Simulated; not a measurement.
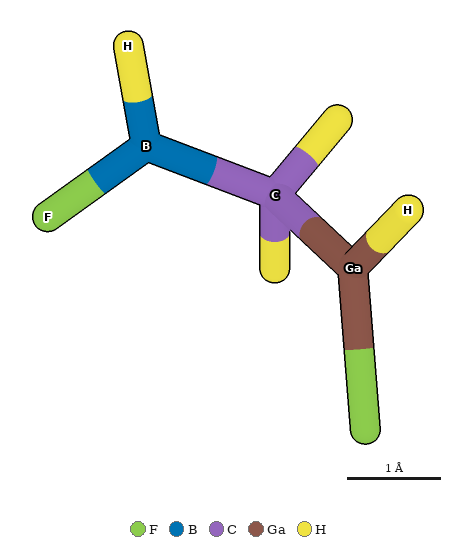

Figure 1. The structure as given in the input (stick view, seen at a tilt). Sticks mark near contacts. Bond lengths as drawn: B–C 1.54 Å, B–F 1.33 Å, B–H 1.20 Å, C–Ga 1.97 Å, C–H 1.09 Å, F–Ga 1.76 Å and Ga–H 1.55 Å.

**CH$_{4}$BF$_{2}$Ga: molecular dynamics (part 1 of 3)**

- system: CH$_{4}$BF$_{2}$Ga, SMILES FB[CH2][GaH][F]
- method: RKS revPBE/def2-SVP

The geometry comes from this level: PBE0-D4/def2-TZVP.

Input file:
```yaml
crystal:
  periodic: [false, false, false]
  atoms:
    - {symbol: F, position_ang: [1.756676, 1.350570, -0.806600]}
    - {symbol: B, position_ang: [1.369832, 0.485993, 0.127469]}
    - {symbol: C, position_ang: [0.356876, -0.615963, -0.214955]}
    - {symbol: Ga, position_ang: [-1.467199, -0.002799, 0.201164]}
    - {symbol: F, position_ang: [-2.439004, 0.287187, -1.236295]}
    - {symbol: H, position_ang: [1.818850, 0.656010, 1.228800]}
    - {symbol: H, position_ang: [0.488005, -1.493388, 0.426294]}
    - {symbol: H, position_ang: [0.330246, -0.889809, -1.271961]}
    - {symbol: H, position_ang: [-2.214291, 0.222209, 1.546074]}
basis:
  gaussian: {orbitals: def2-SVP}
hamiltonian: {xc: {name: revPBE}}
md: {timestep: 0.5 fs, n_steps: 50, ensemble: nve, temperature: 300, initial_velocities: maxwell_boltzmann, seed: 926}
```

Machine: 4 threads of INTEL XEON PLATINUM @ 2.10GHz, 23 GiB of memory available, shared host.

Command:
```bash
dft run in.yaml --threads 4 --pin off --events-out ev --progress --plain --max-ram 10444MiB
```

Output:
```
Functional definition: revPBE
  name "revPBE"
  cite "Zhang & Yang, Phys. Rev. Lett. 80, 890 (1998) doi:10.1103/PhysRevLett.80.890"
  cite "Perdew, Burke & Ernzerhof, Phys. Rev. Lett. 77, 3865 (1996) doi:10.1103/PhysRevLett.77.3865"
  parameter kappa = 1.245
  parameter beta = 0.06672455060314922
  exchange = pbe_x(kappa = kappa, mu = beta*pi^2/3)
  correlation = pbe_c(beta = beta)
1195 factors; their error is unknown
mean field evaluation 1: about -59563.9545 eV, gradient 7.2e1 eV
mean field evaluation 2: about -59530.0000 eV, gradient 1.5e2 eV
mean field evaluation 4: about -59574.1392 eV, gradient 1.2e1 eV
mean field evaluation 8: about -59574.4249 eV, gradient 7.0e-2 eV
mean field evaluation 16: about -59574.3676 eV, gradient 3.4e-5 eV
mean field -59574.36755093 eV, -2189.3176265400 hartree, gradient 3.4e-5 eV, S^2 0.000000; 0 other end points of the search recorded, 0 dependent functions left out
the calculation of the forces begins
reference -59574.36760298 eV, -2189.3176284526 hartree; 32, 32 occupied and 76, 76 virtual orbitals, 1195 factors
md step     0: t =     0.00 fs  T =   300.0 K  F+E_penalty+E_count = -59574.36755093 eV  E_kin = 0.271446 eV  conserved = -59574.09610493 eV  (27 SCF iters)
these checks for a lower state are left out or cut short: starts, cluster_reference, orbital_swaps, neighbouring_geometries, increment
1195 factors; their error is unknown
mean field -59574.35429574 eV, -2189.3171394206 hartree, gradient 1.5e-5 eV, S^2 0.000000; 0 other end points of the search recorded, 0 dependent functions left out
the calculation of the forces begins
reference -59574.35434777 eV, -2189.3171413329 hartree; 32, 32 occupied and 76, 76 virtual orbitals, 1195 factors
md step     1: t =     0.50 fs  T =   285.5 K  F+E_penalty+E_count = -59574.35429574 eV  E_kin = 0.258368 eV  conserved = -59574.09592780 eV  (30 SCF iters)
[... from here on the SCF iterations and repeated set-up lines of each step are left out, up to the last step ...]
md step     2: t =     1.00 fs  T =   267.1 K  F+E_penalty+E_count = -59574.33738574 eV  E_kin = 0.241687 eV  conserved = -59574.09569906 eV  (30 SCF iters)
md step     3: t =     1.50 fs  T =   248.6 K  F+E_penalty+E_count = -59574.32045909 eV  E_kin = 0.224958 eV  conserved = -59574.09550088 eV  (30 SCF iters)
md step     4: t =     2.00 fs  T =   233.4 K  F+E_penalty+E_count = -59574.30662950 eV  E_kin = 0.211215 eV  conserved = -59574.09541463 eV  (30 SCF iters)
md step     5: t =     2.50 fs  T =   223.0 K  F+E_penalty+E_count = -59574.29726835 eV  E_kin = 0.201799 eV  conserved = -59574.09546964 eV  (30 SCF iters)
md step     6: t =     3.00 fs  T =   216.5 K  F+E_penalty+E_count = -59574.29155969 eV  E_kin = 0.195935 eV  conserved = -59574.09562494 eV  (30 SCF iters)
md step     7: t =     3.50 fs  T =   211.4 K  F+E_penalty+E_count = -59574.28711293 eV  E_kin = 0.191319 eV  conserved = -59574.09579441 eV  (30 SCF iters)
md step     8: t =     4.00 fs  T =   204.9 K  F+E_penalty+E_count = -59574.28125473 eV  E_kin = 0.185356 eV  conserved = -59574.09589874 eV  (30 SCF iters)
md step     9: t =     4.50 fs  T =   194.9 K  F+E_penalty+E_count = -59574.27224973 eV  E_kin = 0.176347 eV  conserved = -59574.09590245 eV  (30 SCF iters)
md step    10: t =     5.00 fs  T =   181.3 K  F+E_penalty+E_count = -59574.25989071 eV  E_kin = 0.164074 eV  conserved = -59574.09581657 eV  (30 SCF iters)
md step    11: t =     5.50 fs  T =   165.4 K  F+E_penalty+E_count = -59574.24537363 eV  E_kin = 0.149693 eV  conserved = -59574.09568049 eV  (30 SCF iters)
md step    12: t =     6.00 fs  T =   149.4 K  F+E_penalty+E_count = -59574.23071883 eV  E_kin = 0.135180 eV  conserved = -59574.09553895 eV  (30 SCF iters)
md step    13: t =     6.50 fs  T =   135.6 K  F+E_penalty+E_count = -59574.21808516 eV  E_kin = 0.122659 eV  conserved = -59574.09542639 eV  (30 SCF iters)
md step    14: t =     7.00 fs  T =   125.8 K  F+E_penalty+E_count = -59574.20921971 eV  E_kin = 0.113858 eV  conserved = -59574.09536176 eV  (30 SCF iters)
md step    15: t =     7.50 fs  T =   121.3 K  F+E_penalty+E_count = -59574.20513701 eV  E_kin = 0.109786 eV  conserved = -59574.09535089 eV  (30 SCF iters)
md step    16: t =     8.00 fs  T =   122.3 K  F+E_penalty+E_count = -59574.20600992 eV  E_kin = 0.110620 eV  conserved = -59574.09539034 eV  (30 SCF iters)
md step    17: t =     8.50 fs  T =   127.9 K  F+E_penalty+E_count = -59574.21120878 eV  E_kin = 0.115736 eV  conserved = -59574.09547245 eV  (30 SCF iters)
md step    18: t =     9.00 fs  T =   136.9 K  F+E_penalty+E_count = -59574.21942070 eV  E_kin = 0.123833 eV  conserved = -59574.09558785 eV  (29 SCF iters)
md step    19: t =     9.50 fs  T =   147.1 K  F+E_penalty+E_count = -59574.22881800 eV  E_kin = 0.133096 eV  conserved = -59574.09572192 eV  (30 SCF iters)
md step    20: t =    10.00 fs  T =   156.3 K  F+E_penalty+E_count = -59574.23730752 eV  E_kin = 0.141456 eV  conserved = -59574.09585156 eV  (30 SCF iters)
md step    21: t =    10.50 fs  T =   162.4 K  F+E_penalty+E_count = -59574.24291864 eV  E_kin = 0.146975 eV  conserved = -59574.09594331 eV  (30 SCF iters)
md step    22: t =    11.00 fs  T =   164.0 K  F+E_penalty+E_count = -59574.24434738 eV  E_kin = 0.148392 eV  conserved = -59574.09595508 eV  (30 SCF iters)
md step    23: t =    11.50 fs  T =   161.0 K  F+E_penalty+E_count = -59574.24155554 eV  E_kin = 0.145692 eV  conserved = -59574.09586366 eV  (30 SCF iters)
md step    24: t =    12.00 fs  T =   155.2 K  F+E_penalty+E_count = -59574.23609664 eV  E_kin = 0.140412 eV  conserved = -59574.09568501 eV  (30 SCF iters)
md step    25: t =    12.50 fs  T =   149.6 K  F+E_penalty+E_count = -59574.23082653 eV  E_kin = 0.135342 eV  conserved = -59574.09548443 eV  (31 SCF iters)
md step    26: t =    13.00 fs  T =   147.6 K  F+E_penalty+E_count = -59574.22887537 eV  E_kin = 0.133523 eV  conserved = -59574.09535249 eV  (31 SCF iters)
md step    27: t =    13.50 fs  T =   151.3 K  F+E_penalty+E_count = -59574.23226323 eV  E_kin = 0.136905 eV  conserved = -59574.09535804 eV  (31 SCF iters)
md step    28: t =    14.00 fs  T =   160.7 K  F+E_penalty+E_count = -59574.24090026 eV  E_kin = 0.145402 eV  conserved = -59574.09549854 eV  (30 SCF iters)
md step    29: t =    14.50 fs  T =   173.4 K  F+E_penalty+E_count = -59574.25260846 eV  E_kin = 0.156902 eV  conserved = -59574.09570693 eV  (30 SCF iters)
md step    30: t =    15.00 fs  T =   185.9 K  F+E_penalty+E_count = -59574.26412360 eV  E_kin = 0.168230 eV  conserved = -59574.09589326 eV  (30 SCF iters)
md step    31: t =    15.50 fs  T =   195.0 K  F+E_penalty+E_count = -59574.27246486 eV  E_kin = 0.176473 eV  conserved = -59574.09599235 eV  (30 SCF iters)
md step    32: t =    16.00 fs  T =   198.9 K  F+E_penalty+E_count = -59574.27596186 eV  E_kin = 0.179977 eV  conserved = -59574.09598484 eV  (30 SCF iters)
md step    33: t =    16.50 fs  T =   197.5 K  F+E_penalty+E_count = -59574.27459723 eV  E_kin = 0.178707 eV  conserved = -59574.09589014 eV  (30 SCF iters)
md step    34: t =    17.00 fs  T =   192.3 K  F+E_penalty+E_count = -59574.26974844 eV  E_kin = 0.174003 eV  conserved = -59574.09574562 eV  (30 SCF iters)
md step    35: t =    17.50 fs  T =   185.7 K  F+E_penalty+E_count = -59574.26362265 eV  E_kin = 0.168033 eV  conserved = -59574.09559008 eV  (30 SCF iters)
md step    36: t =    18.00 fs  T =   180.4 K  F+E_penalty+E_count = -59574.25864780 eV  E_kin = 0.163193 eV  conserved = -59574.09545442 eV  (30 SCF iters)
md step    37: t =    18.50 fs  T =   178.6 K  F+E_penalty+E_count = -59574.25696517 eV  E_kin = 0.161605 eV  conserved = -59574.09536043 eV  (30 SCF iters)
md step    38: t =    19.00 fs  T =   182.1 K  F+E_penalty+E_count = -59574.26005751 eV  E_kin = 0.164734 eV  conserved = -59574.09532369 eV  (29 SCF iters)
md step    39: t =    19.50 fs  T =   191.4 K  F+E_penalty+E_count = -59574.26849282 eV  E_kin = 0.173140 eV  conserved = -59574.09535328 eV  (30 SCF iters)
md step    40: t =    20.00 fs  T =   205.9 K  F+E_penalty+E_count = -59574.28177780 eV  E_kin = 0.186327 eV  conserved = -59574.09545086 eV  (30 SCF iters)
md step    41: t =    20.50 fs  T =   224.1 K  F+E_penalty+E_count = -59574.29834533 eV  E_kin = 0.202740 eV  conserved = -59574.09560573 eV  (30 SCF iters)
md step    42: t =    21.00 fs  T =   243.1 K  F+E_penalty+E_count = -59574.31574494 eV  E_kin = 0.219955 eV  conserved = -59574.09578991 eV  (30 SCF iters)
md step    43: t =    21.50 fs  T =   259.9 K  F+E_penalty+E_count = -59574.33110373 eV  E_kin = 0.235147 eV  conserved = -59574.09595670 eV  (30 SCF iters)
md step    44: t =    22.00 fs  T =   271.7 K  F+E_penalty+E_count = -59574.34185505 eV  E_kin = 0.245802 eV  conserved = -59574.09605273 eV  (30 SCF iters)
md step    45: t =    22.50 fs  T =   276.9 K  F+E_penalty+E_count = -59574.34656022 eV  E_kin = 0.250522 eV  conserved = -59574.09603830 eV  (30 SCF iters)
md step    46: t =    23.00 fs  T =   275.8 K  F+E_penalty+E_count = -59574.34548240 eV  E_kin = 0.249567 eV  conserved = -59574.09591581 eV  (30 SCF iters)
md step    47: t =    23.50 fs  T =   270.5 K  F+E_penalty+E_count = -59574.34050991 eV  E_kin = 0.244767 eV  conserved = -59574.09574318 eV  (30 SCF iters)
md step    48: t =    24.00 fs  T =   263.8 K  F+E_penalty+E_count = -59574.33426857 eV  E_kin = 0.238659 eV  conserved = -59574.09560996 eV  (30 SCF iters)
md step    49: t =    24.50 fs  T =   257.7 K  F+E_penalty+E_count = -59574.32877455 eV  E_kin = 0.233188 eV  conserved = -59574.09558697 eV  (30 SCF iters)
these checks for a lower state are left out or cut short: starts, cluster_reference, orbital_swaps, neighbouring_geometries, increment
1195 factors; their error is unknown
mean field -59574.32438452 eV, -2189.3160402037 hartree, gradient 1.5e-5 eV, S^2 0.000000; 0 other end points of the search recorded, 0 dependent functions left out
the calculation of the forces begins
reference -59574.32443643 eV, -2189.3160421115 hartree; 32, 32 occupied and 76, 76 virtual orbitals, 1195 factors
1195 factors; their error is unknown
mean field evaluation 416: about -59574.3771 eV, gradient 1.4e0 eV
mean field -59574.32438452 eV, -2189.3160402037 hartree, gradient 1.5e-5 eV, S^2 0.000000; 1 other end points of the search recorded, 0 dependent functions left out
the calculation of the forces begins
reference -59574.32443643 eV, -2189.3160421115 hartree; 32, 32 occupied and 76, 76 virtual orbitals, 1195 factors
md step    50: t =    25.00 fs  T =   252.8 K  F+E_penalty+E_count = -59574.32438452 eV  E_kin = 0.228705 eV  conserved = -59574.09567972 eV  (28 SCF iters)
```

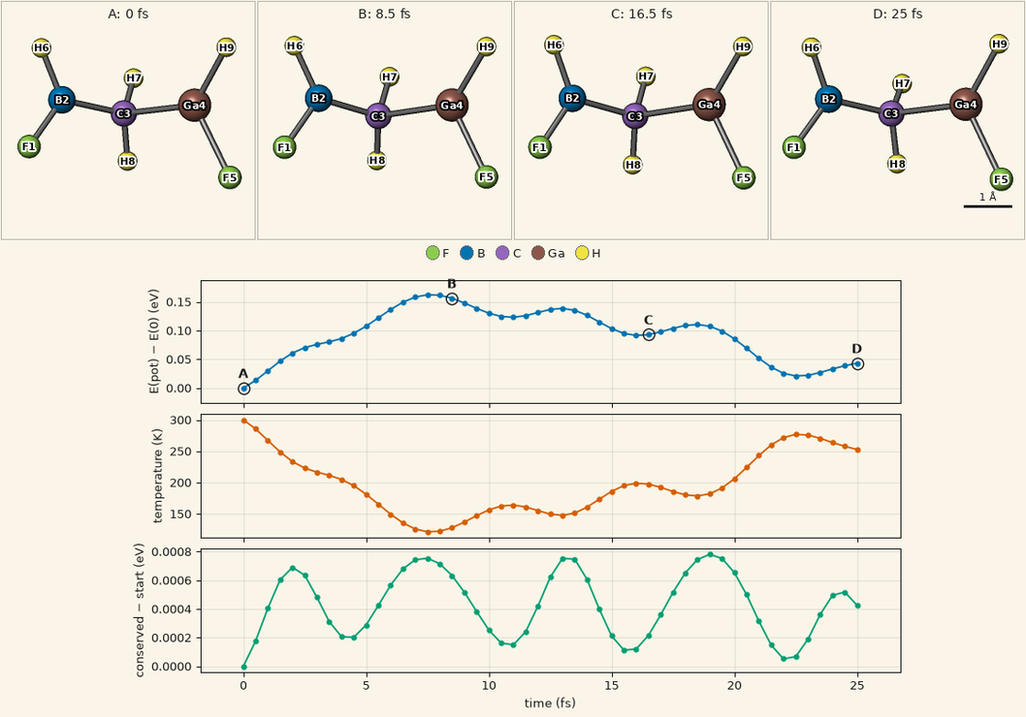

Figure 2. Frames of the molecular dynamics (ball-and-stick, seen at a tilt) above the curves, on which the letters mark them. The trajectory kept here has 51 frames over 25 fs. The temperature starts at 300 K, ranges from 121 to 300 K and averages 210 K over the second half. The potential energy ends 0.043 eV above its first value. The conserved quantity stays within 0.00078 eV. After an unweighted best fit of the last frame on the first, the root-mean-square displacement is 0.10 Å, and H6 has moved furthest (0.16 Å).

```
Total energy: -59574.32443643 eV, -2189.3160421115 hartree
Atom 0 at     1.863816     1.348002    -0.833439 Å, force     0.106669     0.069391    -0.033329 eV/Å
Atom 1 at     1.418645     0.535127     0.140883 Å, force    -0.569065    -0.120253    -0.292944 eV/Å
Atom 2 at     0.400652    -0.597846    -0.225276 Å, force    -0.511832     1.107519    -1.046940 eV/Å
Atom 3 at    -1.497545    -0.017841     0.219049 Å, force     0.074928    -0.018216    -0.344451 eV/Å
Atom 4 at    -2.485272     0.298815    -1.271923 Å, force     0.349606    -0.101055     0.601575 eV/Å
Atom 5 at     1.751299     0.824967     1.269362 Å, force     0.185559    -0.084993     0.238765 eV/Å
Atom 6 at     0.528386    -1.532883     0.290407 Å, force     0.128540    -0.956685     0.828514 eV/Å
Atom 7 at     0.297613    -0.794564    -1.322479 Å, force     0.237727     0.087674     0.236975 eV/Å
Atom 8 at    -2.247864     0.124378     1.611298 Å, force    -0.002131     0.016618    -0.188167 eV/Å
Dipole moment:     0.106582    -0.314067     0.371814 e Å
```

Trajectory as extended XYZ (Å, eV, eV/Å), 49 of the 51 frames kept, from step=0 to step=50:
```
9
Properties=species:S:1:pos:R:3:forces:R:3 step=0 time_fs=0.0 energy=-59574.36755 temperature=300.0
F     1.7567    1.3506   -0.8066    0.2594   0.5190  -0.5265
B     1.3698    0.4860    0.1275   -0.1042  -0.1340   0.1433
C     0.3569   -0.6160   -0.2150   -0.0455   0.0052   0.0362
Ga   -1.4672   -0.0028    0.2012    0.2070  -0.0416   0.4052
F    -2.4390    0.2872   -1.2363   -0.4047   0.1261  -0.5690
H     1.8189    0.6560    1.2288    0.2031   0.0694   0.4855
H     0.4880   -1.4934    0.4263    0.0500  -0.4425   0.3262
H     0.3302   -0.8898   -1.2720   -0.0198  -0.1431  -0.5444
H    -2.2143    0.2222    1.5461   -0.1453   0.0414   0.2436
9
Properties=species:S:1:pos:R:3:forces:R:3 step=1 time_fs=0.5 energy=-59574.35430 temperature=285.5
F     1.7583    1.3497   -0.8076    0.2258   0.4587  -0.4400
B     1.3682    0.4851    0.1301    0.0242   0.0255  -0.0251
C     0.3597   -0.6125   -0.2173   -0.1930   0.1456  -0.2207
Ga   -1.4683   -0.0029    0.2014    0.3211  -0.0737   0.3116
F    -2.4383    0.2869   -1.2350   -0.4368   0.1338  -0.6132
H     1.8246    0.6563    1.2255    0.1981   0.0703   0.5493
H     0.4875   -1.4814    0.4178    0.0940  -0.7496   0.5888
H     0.3451   -0.9002   -1.2728   -0.0449  -0.0639  -0.4913
H    -2.2149    0.2202    1.5385   -0.1884   0.0535   0.3404
9
Properties=species:S:1:pos:R:3:forces:R:3 step=2 time_fs=1.0 energy=-59574.33739 temperature=267.1
F     1.7599    1.3489   -0.8086    0.1917   0.3977  -0.3509
B     1.3666    0.4843    0.1326    0.1678   0.1907  -0.1625
C     0.3625   -0.6091   -0.2196   -0.3314   0.2222  -0.4832
Ga   -1.4695   -0.0031    0.2016    0.4270  -0.1035   0.2267
F    -2.4377    0.2867   -1.2337   -0.4673   0.1410  -0.6550
H     1.8308    0.6567    1.2234    0.1802   0.0666   0.5804
H     0.4873   -1.4712    0.4107    0.1284  -1.0045   0.8113
H     0.3598   -0.9107   -1.2749   -0.0702   0.0261  -0.3938
H    -2.2160    0.2183    1.5317   -0.2261   0.0637   0.4270
9
Properties=species:S:1:pos:R:3:forces:R:3 step=3 time_fs=1.5 energy=-59574.32046 temperature=248.6
F     1.7616    1.3481   -0.8097    0.1580   0.3375  -0.2610
B     1.3650    0.4834    0.1352    0.3260   0.3590  -0.2650
C     0.3652   -0.6056   -0.2220   -0.4537   0.2035  -0.7112
Ga   -1.4706   -0.0033    0.2018    0.5220  -0.1303   0.1547
F    -2.4371    0.2865   -1.2326   -0.4962   0.1477  -0.6943
H     1.8375    0.6573    1.2228    0.1481   0.0583   0.5770
H     0.4874   -1.4634    0.4056    0.1485  -1.1702   0.9655
H     0.3744   -0.9211   -1.2779   -0.0965   0.1231  -0.2651
H    -2.2176    0.2165    1.5259   -0.2562   0.0715   0.4994
```

Timing: the run behind this (9 atoms in its input) needed 33 s of wall time on 4 threads of Intel Xeon Platinum 8581C. The machine was shared with other jobs. The program was a development build.
